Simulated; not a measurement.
# V_Na (site 1) (+1) in a 60-atom cell of Na3BrO (Pm-3m), part 2 of 2

One charge state (+1) of a vacancy in Na3BrO (Pm-3m), run in a cell of 60 host atoms with 1 Na taken out.

Plane-wave PAW DFT, PBEsol; relaxation and single points of a defect supercell at fixed charge in a uniform background.

So far: The starting structure; Relaxation, PBEsol.

**2. Relaxation, PBEsol (continued)**

Level of this step: plane-wave PAW DFT, PBEsol; relaxation of all atoms of a defect supercell at fixed charge in a uniform background.

Step by step:

```csv
step,energy less that of the first step (eV),largest force component (eV/Å)
1,0.0000,0.8591
2,-0.4052,0.3020
3,-0.5394,0.0456
4,-0.5469,0.0190
```

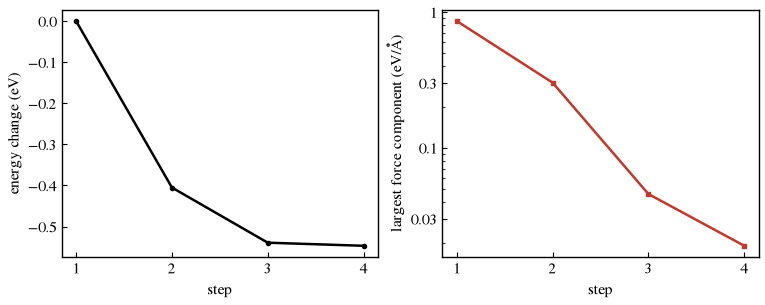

Energy and largest force along the relaxation.

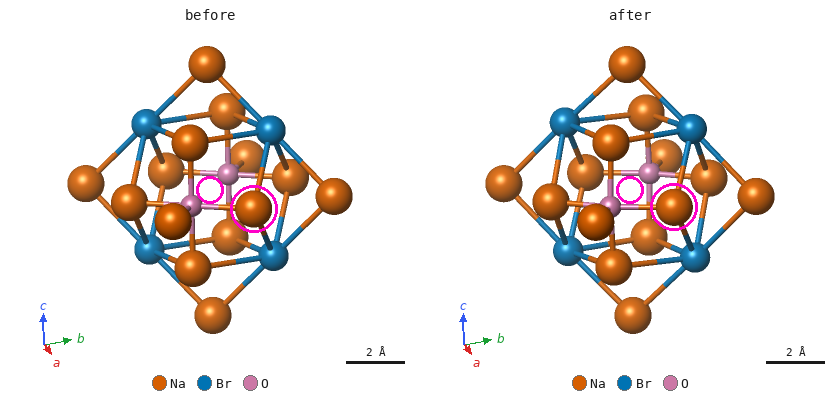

Before and after: the atoms that start within 5 Å of the centre. Na35, which moves most, is ringed if it is among them. A ring with no atom in it marks the empty centre.

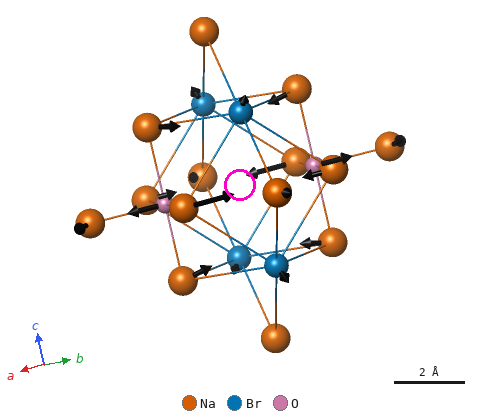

Displacements in the relaxation from the typed sites near the centre, exaggerated, the mean shift taken out; the longest in the cell stands for 0.23 Å. A ring marks the centre wherever it is empty.

The atoms that moved most (Å, from the sites as typed, ahead of the random displacement, the mean shift of all atoms taken out):

```csv
atom,dx,dy,dz,length
Na35,-0.230,-0.045,-0.001,0.234
Na4,0.227,0.043,0.002,0.231
O43,-0.169,-0.004,0.000,0.169
O15,0.169,0.002,0.001,0.169
Na3,0.084,0.118,0.000,0.145
Na31,-0.085,-0.118,0.001,0.145
Na24,-0.116,-0.003,-0.024,0.118
Na37,0.114,0.003,0.024,0.117
```

The largest force component ends at 0.0190 eV/Å, within the tolerance of 0.02 eV/Å. The energy fell by 0.55 eV, counted from the randomly displaced start.

The atoms nearest to the centre after the run:

```csv
atom,distance (Å)
O43,2.434
O15,2.447
Na4,3.020
Na35,3.023
Na52,3.110
Na37,3.112
Na24,3.116
Na34,3.116
Na9,3.125
Na5,3.130
```

**3. Levels and charges at this geometry**

The relaxed structure is kept and the sampling changed to a 2×2×2 shifted mesh. This run also reports how far each state near the gap is spread, and the spin density at the nuclei.

The sampling is now a 2×2×2 shifted mesh.

qp1_M2.point/input.yaml

```yaml
crystal:
  checkpoint: "../qp1_M2.relax_smeared.run"
  host: checkpoint
total_charge: 1
basis:
  ecutwfc: 420
  xc_grid: 2
hamiltonian:
  xc: pbesol
kpoints:
  mp_grid: { grid: [2, 2, 2], shift: [0.5, 0.5, 0.5] }
magnetization:
  spin_polarized: true
  initial_magnetization: 2
  spin_locking: { lock_magnetization: hard }
scf:
  occupations: { method: fermi_dirac, width: 0.01 }
  max_iter: 100
output:
  forces: true
  eigenvalues: true
  charged_corrections:
    epsilon: 3.26
    static_epsilon: 9.4
    defect_position: [0.5, 0.5, 0.25]
  eigenstates: { localisation: true }
  populations: true
  efg: {}
checkpoint:
  read: "../qp1_M2.relax_smeared.run"
  write: "../qp1_M2.point.run"
  compress: false
  write_wavefunctions: false
  write_every: 100000
```

Run with:

```console
$ dft run input.yaml --threads 4 --pin off --max-ram 7536MiB --backend cpu --events-out ev --progress --plain --runs-dir out
```

Numbers of over 12 decimals in the logs are rounded to 6 here.

The program printed:

```text
[...]
crystal.checkpoint: the structure is that of <dir>, a `relax` run, at its step 4: its result, under pbesol at a charge of 1 e; 59 atoms read, 0 with a starting moment; crystal.structure_sha256 for this input is
[...]
Crystal: 59 atoms, lattice volume = 1124.429 Å³
Basis set: ecut = 420 eV, 22007 PW (Γ), exchange–correlation on 144×180×128 points (8 copies of the dense FFT grid, shifted against one another)
Bands: 295, of which v1, the nominal top of the filled ones, is band 235 counted from 1 (234 counted from 0)
Symmetry: 1 space group operations
[...]
k-points: 4 of 8 (time reversal used)
[...]
Stability of the state it starts from, as read at its close in the collinear treatment: not read negative (Ritz values of 1 − χ₀K, real part plus size of imaginary part, from 0.78 to 1.0, by its mixing steps under no symmetry); [...]
Starting moments: Σ|m| = 2 μB on 59 of 59 sites; this step starts from the density that it was given
[...]
iter 1 solved again at ethr=6.40e-6 eV; its pass at ethr=3.10e-3 eV (dr2=3.01e-2 eV) is discarded
SCF iter   1: F=—  HF=-91276.132814 eV  |F-HF|=—  |Δ(HF+E_count)|=         —  Δρ=2.11e-3 (↑7.07e-5 ↓2.11e-3)  dr2=3.27e-2  dr2_m=1.20e-2  M=2.000 μB ∫|m|=2.187 μB  β_m=0.30  ethr=6.40e-6  ⟨swp⟩=6.2  Hψ=15694  notcnv=0
[...]
spin=Collinear: Kerker preconditioning applied to the charge; magnetization (m = ρ↑ − ρ↓) channel mixes plain (no charge-response kernel on spin).
SCF iter   2: F=—  HF=-91276.135493 eV  |F-HF|=—  |Δ(HF+E_count)|=   2.68e-3  Δρ=3.01e-3 (↑2.37e-4 ↓3.01e-3)  dr2=1.63e-1  dr2_m=2.22e-2  M=2.000 μB ∫|m|=2.192 μB  β_m=0.18  ethr=6.40e-6  ⟨swp⟩=2.0  Hψ=2779  notcnv=0  recentre
[...]
SCF iter  26: F=-91276.134660 eV  HF=-91276.134660 eV  |F-HF|=1.78e-8  |Δ(HF+E_count)|=   1.85e-9  Δρ=5.53e-7 (↑2.52e-7 ↓5.53e-7)  dr2=2.36e-8  dr2_m=7.43e-10  M=2.000 μB ∫|m|=2.186 μB  ethr=1.65e-11  ⟨swp⟩=1.0  Hψ=4725  notcnv=0
SCF 1 converged in 26 iterations: F = -91276.134660 eV  dr2 = 2.36e-8
[...]
SCF converged after 26 iterations
[...]
Magnetization: 2.0000 μB (236.0000 up, 234.0000 down)
Absolute magnetization: 2.1885 μB (∫|ρ↑−ρ↓|, with the PAW one-centre terms)
[...]
Per-site moments (μB) at R_I (Å): [(0.00102727, 0.929291), (0.000493886, 0.935171), (0.00487596, 0.902987), [... 56 left out ...]
Free energy (F): -91276.134660 eV
[...]
Internal energy: -91276.119930 eV  (E = F + TS)
E sigma→0 (E₀):  -91276.127295 eV
Entropy (-TS):   -0.014731 eV (-0.250 meV/atom)
Fermi energy:    3.190431 (↑ 4.544845, ↓ 3.190431) eV
[...]
--- Forces (eV/Å), atoms counted from 1 ---
  atom   1  Na     0.00280379    -0.00399923     0.00047893
  atom   2  Na     0.00019556     0.00006301    -0.00078445
  [... 1 atom left out ...]
  atom   4  Na     0.00539642     0.00169170    -0.00173376
  atom   5  Na     0.00395486     0.00498094    -0.00368627
  [... 3 atoms left out ...]
  atom   9  Na     0.00114307    -0.00529792     0.00151996
  [... 5 atoms left out ...]
  atom  15  O     -0.01278049     0.00670168    -0.00046104
  [... 8 atoms left out ...]
  atom  24  Na     0.00404724    -0.00377757    -0.00036614
  [... 9 atoms left out ...]
  atom  34  Na    -0.00609556    -0.00374827     0.00258531
  atom  35  Na    -0.00200355    -0.00111877     0.00025481
  [... 1 atom left out ...]
  atom  37  Na    -0.00349951     0.00094596     0.00271752
  [... 5 atoms left out ...]
  atom  43  O      0.01295361     0.00164710     0.00077282
  [... 8 atoms left out ...]
  atom  52  Na    -0.00134501     0.00392222    -0.00146180
  [... 7 atoms left out ...]
  max |Σ_I F_I| component: 6.22e-5 eV/Å
--- PAW observables at the nuclei: V_zz in 10²¹ V/m², potentials from the cell's mean, atoms counted from 1 ---
  [... 6 lines on atoms farther from the defect left out ...]
  atom   4  Na V_zz =    -3.582145   η = 0.0384   by run symmetry: allowed
            electrostatic potential = -976.314525 V   contact ρ = 5876.710135 e/Å³   contact ρ_s (e/Å³): all electrons -0.058902, valence -0.056979
  atom   5  Na V_zz =    -3.641436   η = 0.0464   by run symmetry: allowed
[...]
atom   9  Na V_zz =    -3.654487   η = 0.0434   by run symmetry: allowed
[...]
atom  15  O  V_zz =    +9.787760   η = 0.0066   by run symmetry: allowed
[...]
atom  24  Na V_zz =    -3.657920   η = 0.0435   by run symmetry: allowed
[...]
atom  34  Na V_zz =    -3.638359   η = 0.0465   by run symmetry: allowed
[...]
atom  35  Na V_zz =    -3.576321   η = 0.0390   by run symmetry: allowed
[...]
atom  37  Na V_zz =    -3.655748   η = 0.0441   by run symmetry: allowed
[...]
atom  43  O  V_zz =    +9.805208   η = 0.0063   by run symmetry: allowed
[...]
atom  52  Na V_zz =    -3.654621   η = 0.0438   by run symmetry: allowed
[...]
--- Charged-cell corrections in eV (Makov–Payne, q = +1.000 e, ε = 3.260 of the electrons, 9.400 with the ions) ---
[...]
E_corr1          = +0.589695  (monopole, q²α_M/2εL)
  F Makov-Payne    = n/a  (the rows are of the electrons' constant alone; dft place-levels tells what screens the charge)
[...]
--- Band table (eV; the first three rows and the last of 8) ---
[...]
[... further k-points left out ...]
--- Löwdin populations: 59 sites ---
  site symbol       q [e]    m [muB]
     0     Na      8.3260    -0.0031
     1     Na      8.3267    -0.0029
  [... 1 atom left out ...]
     3     Na      8.3163    -0.0049
     4     Na      8.3169    -0.0047
  [... 3 atoms left out ...]
     8     Na      8.3173    -0.0049
  [... 5 atoms left out ...]
    14      O      7.0623     0.4339
  [... 8 atoms left out ...]
    23     Na      8.3172    -0.0049
  [... 9 atoms left out ...]
    33     Na      8.3170    -0.0047
    34     Na      8.3164    -0.0050
  [... 1 atom left out ...]
    36     Na      8.3172    -0.0049
  [... 5 atoms left out ...]
    42      O      7.0620     0.4345
  [... 8 atoms left out ...]
    51     Na      8.3173    -0.0049
  [... 7 atoms left out ...]
  spilling = 0.004108 (of n_electrons = 470.000000)
```

The job ended after 3.8 min (4 threads of Intel Xeon 6975P-C (Granite Rapids), shared host; peak memory 6.1 GiB; 14 min of CPU time).

In the SCF lines HF is the Harris–Foulkes energy and dr2 the Hartree energy of the density residual, in eV; the loop may stop once dr2 is under the threshold and the program's other checks hold. Hψ counts applications of the Hamiltonian.

Under PBEsol at a 2×2×2 shifted mesh the largest force component on this structure is 0.02 eV/Å.

States next to the filling edge at the first k-point, on the run's own zero (eigenstates.tsv). The participation number counts the atoms that a state is spread over, of 59; bands count from 0.

```csv
spin,band,energy (eV),occupation,participation,largest share on,share
down,229,3.106,1.00,11.4,O14,0.14
down,230,3.113,1.00,12.4,O28,0.14
down,231,3.130,1.00,12.3,O14,0.13
down,232,3.160,0.95,13.4,O58,0.10
down,233,3.180,0.74,14.9,O14,0.11
down,234,3.187,0.60,8.7,O43,0.22
down,235,3.241,0.01,6.9,O43,0.26
down,236,6.239,0.00,57.1,Na33,0.02
down,237,6.805,0.00,57.0,Br39,0.02
down,238,7.229,0.00,56.2,Na1,0.02
down,239,7.456,0.00,53.5,Na53,0.03
up,230,2.977,1.00,10.9,O44,0.17
up,231,2.987,1.00,13.9,O57,0.11
up,232,2.990,1.00,12.1,O28,0.13
up,233,2.994,1.00,12.9,O44,0.12
up,234,3.052,1.00,13.3,O30,0.12
up,235,3.056,1.00,11.8,O59,0.14
up,236,6.221,0.00,56.9,Na33,0.02
up,237,6.782,0.00,56.8,Br39,0.02
up,238,7.202,0.00,56.0,Na1,0.02
up,239,7.436,0.00,53.3,Na53,0.03
up,240,7.868,0.00,54.6,Br39,0.02
```

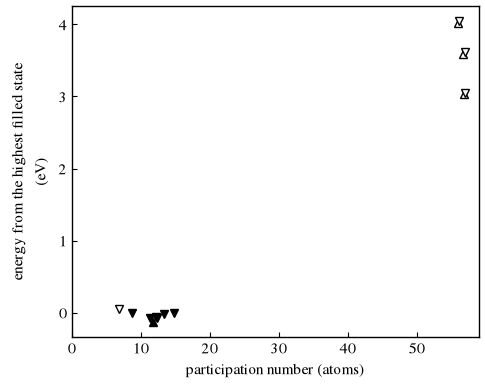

States next to the filling edge at the first k-point: energy against spread. Filled marks are occupied, open marks empty; triangles up and down are the spins.

Valence electrons by atom (Löwdin), nearest atoms first, with the excess over far atoms of the same element, which can also hold differences between inequivalent host sites (the log counts sites from 0):

```csv
atom,distance from the centre (Å),electrons,excess
O43,2.43,7.062,-0.152
O15,2.45,7.062,-0.151
Na4,3.02,8.316,-0.012
Na35,3.02,8.316,-0.012
Na52,3.11,8.317,-0.011
Na37,3.11,8.317,-0.011
Na24,3.12,8.317,-0.011
Na34,3.12,8.317,-0.011
```

The largest moments in the atoms' spheres: O43 0.36, O15 0.36, O29 0.11, O59 0.11, O13 0.11, O42 0.11 μB.

Isotropic hyperfine couplings from the contact spin densities (Fermi contact term with core polarisation, no dipolar part), the largest:

```csv
atom,isotope,distance from the centre (Å),contact spin density (e/Å³),A (MHz)
Br54,79Br,5.57,-0.128,-10.7
Br39,79Br,5.56,-0.128,-10.7
Br55,79Br,5.56,-0.103,-8.6
Br12,79Br,5.57,-0.103,-8.6
Br27,79Br,5.58,-0.103,-8.6
Br40,79Br,5.57,-0.103,-8.5
Br56,79Br,3.27,-0.102,-8.5
Br11,79Br,3.28,-0.102,-8.5
Br41,79Br,3.29,-0.101,-8.4
Br26,79Br,3.29,-0.101,-8.4
```

From the caveats of place-levels on the PBEsol run of this state at a 2×2×2 shifted mesh, each cut to its opening words:

- charge +1 (2 μB): it parts from the run at its places by a charge that spreads by about 4.3 Å along one vector (1.6 Å or more is wide), by its potential at epsilon 3.26, taken [...]
- charge +1 (2 μB): a band-filling correction moves a carrier to the host's band edge, which changes its energy by -0.214 eV
- charge +1 (2 μB): its alignment with the host at atomic sites is doubtful: the mean over the far sites moves by +0.0548 eV from their farther parts to their nearer, more than [...]

**4. Summary of results**

```yaml
charge: +1
total_moment: 2.00 μB, locked in the input
energy_gained_in_the_first_finished_relaxation_of_this_state_as_set_up: 0.55 eV, from the randomly displaced start
largest_displacement_from_the_ideal_sites: 0.23 Å
atoms_nearest_to_the_centre: O 2.43, O 2.45, Na 3.02, Na 3.02, Na 3.11, Na 3.11, Na 3.12, Na 3.12, Na 3.12, Na 3.13 Å
states_at_the_filling_edge: filled in part
largest_moment_in_an_atom_s_sphere: 0.36 μB on O43; 1 other comes within a tenth of that
```

At charge +1 the cell relaxes by 0.55 eV from its start (a figure that depends in part on that start) in its first finished relaxation; after the last one (PBEsol) atoms stand up to 0.23 Å from the ideal sites. place-levels (PBEsol) holds charge +1 at 2 μB (lowest) and 0 μB (0.12 eV over the lowest), and puts (+1/0) at 0.00 eV (with band filling) above the valence top, with a gap of 1.94 eV. The energy fell by 0.547 eV from the randomly displaced start; against the sites as typed, Na35 ends farthest off, by 0.23 Å, once the mean shift is taken out. Against a neutral run at the same places, place-levels reads the difference in charge as wide (4.26 Å where it is widest against the cell, wide from 1.57 Å); the carrier so read can be that of either run. Under PBEsol at a 2×2×2 shifted mesh, some levels at the filling edge are filled in part, under a smearing of 0.01 eV. Under PBEsol at a 2×2×2 shifted mesh, the place-levels run that reads this state adds a band-filling term of -0.21 eV, which it does where it finds carriers beyond a band edge of the host. Fixed occupations did not converge here, and a width of 0.01 eV did. Limits: PBEsol makes the gap too small and tends to spread out bound carriers.

[Logs are printed without paths, hosts, clocks, repeated set-up lines and the standing remarks that a program may print on its own settings, such as how far it seeks lower states.]

[Hosts, paths, dates, database ids (printed as entryN), source tags and the programs' standing remarks are cut or masked in the printed files.]

[A defect's name tells the site on which it was built; relaxed atoms can leave that site.]

[For some hosts the program warned that the k-mesh of the response run may be too coarse for force constants and the static dielectric constant; such warnings are not shown here.]
